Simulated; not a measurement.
# Atoms in TiPd

TiPd, cubic, space group Pm3̄m (No. 221); a = 3.132 Å. Cell and atoms were relaxed with PBEsol.

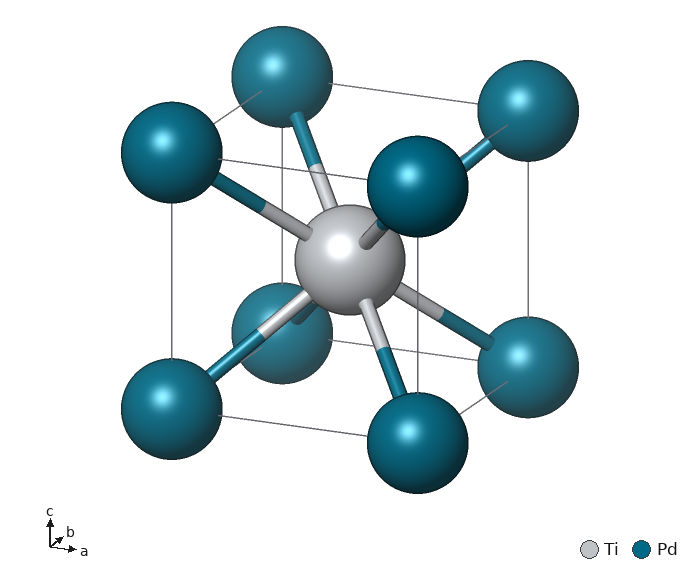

The frame is the conventional cell.

Each Ti has eight Pd and six Ti neighbours, eight at 2.71 Å and six at 3.13 Å. Each Pd has eight Ti neighbours, 2.71 Å away, at the corners of a regular cube.

With 1 formula unit in a cell of 30.7 Å³ the density is 8.34 g/cm³.

Run time: 7.5 s on 4 threads of Arm Neoverse V1, shared host (cell relaxation, PBEsol, TiPd, 2 atoms, k-mesh 14×14×14, cutoff 420 eV).
